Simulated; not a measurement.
**Run report: CH5AlNSi (charge +1), single-point calculation**

- system: CH5AlNSi, charge +1, SMILES [AlH2][C+]=N[SiH3]
- method: RKS r2SCAN-D4/def2-TZVPP

The geometry is a minimum found at another level. The geometry comes from this level: PBE0-D4/def2-TZVP.

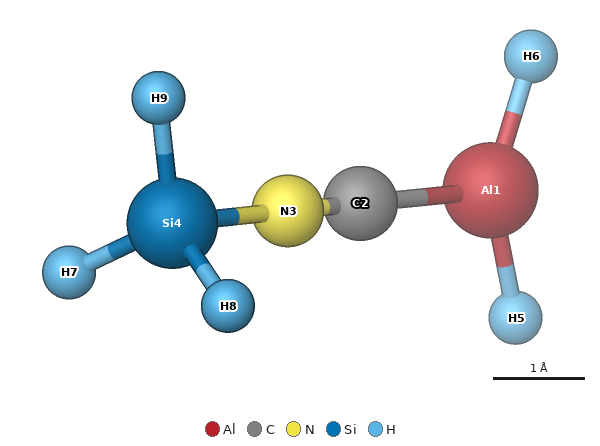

The input geometry (ball-and-stick view, seen at a tilt; atoms are numbered from 1 in the order of the input). Sticks mark near contacts.

Input file
```yaml
crystal:
  periodic: [false, false, false]
  atoms:
    - {symbol: Al, position_ang: [-1.082533, 2.326236, -1.149613]}
    - {symbol: C, position_ang: [-0.290704, 0.627002, -0.305543]}
    - {symbol: N, position_ang: [0.151673, -0.323628, 0.164692]}
    - {symbol: Si, position_ang: [0.852369, -1.831849, 0.905507]}
    - {symbol: H, position_ang: [-1.101857, 2.170956, -2.699821]}
    - {symbol: H, position_ang: [-1.461176, 3.334645, -0.023882]}
    - {symbol: H, position_ang: [-0.073828, -2.877895, 0.442444]}
    - {symbol: H, position_ang: [2.201174, -1.882132, 0.318372]}
    - {symbol: H, position_ang: [0.804891, -1.543325, 2.347843]}
basis:
  gaussian: {orbitals: def2-TZVPP}
total_charge: 1
hamiltonian: {xc: r2scan, dispersion: d4}
```

Hardware: 2 threads of Intel Xeon @ 2.50GHz, 15 GiB of memory available, shared host.

Launched with:
```bash
dft run in.yaml --threads 2 --pin off --events-out ev --progress --plain --max-ram 4352MiB
```

What the program printed
```
Functional definition: r2SCAN
  name "r2SCAN"
  cite "Furness, Kaplan, Ning, Perdew & Sun, J. Phys. Chem. Lett. 11, 8208 (2020) doi:10.1021/acs.jpclett.0c02405"
  cite "Furness, Kaplan, Ning, Perdew & Sun, J. Phys. Chem. Lett. 11, 9248 (2020) doi:10.1021/acs.jpclett.0c03077"
  parent r2scan
  parameter k0 = 0.174
  parameter k1 = 0.065
  parameter a1 = 4.9479
  exchange = r2scan_x(k0 = k0, k1 = k1, a1 = a1)
  correlation = r2scan_c
1187 factors; their error is unknown
mean field evaluation 1: about -17063.7676 eV, gradient 7.1e1 eV
mean field evaluation 2: about -17027.0750 eV, gradient 1.3e2 eV
mean field evaluation 4: about -17073.0988 eV, gradient 1.9e1 eV
mean field evaluation 8: about -17073.9366 eV, gradient 2.5e-1 eV
mean field evaluation 16: about -17073.9366 eV, gradient 4.1e-5 eV
mean field -17073.93662573 eV, -627.4555978656 hartree, gradient 4.1e-5 eV, S^2 0.000000; 0 other end points of the search recorded, 0 dependent functions left out
reference -17073.93664323 eV, -627.4555985086 hartree; 22, 22 occupied and 194, 194 virtual orbitals, 1187 factors
Total energy: -17073.97113173 eV, -627.4568659378 hartree
```

Results in brief

- outcome: converged
- total energy: −17073.9711 eV
- mean-field energy: −17073.9366 eV
- dispersion energy: −0.0345 eV
- SCF solution under orbital rotations: stable
- wall time: 5.5 s (CPU time 9.9 s)
- peak memory: 0.32 GiB
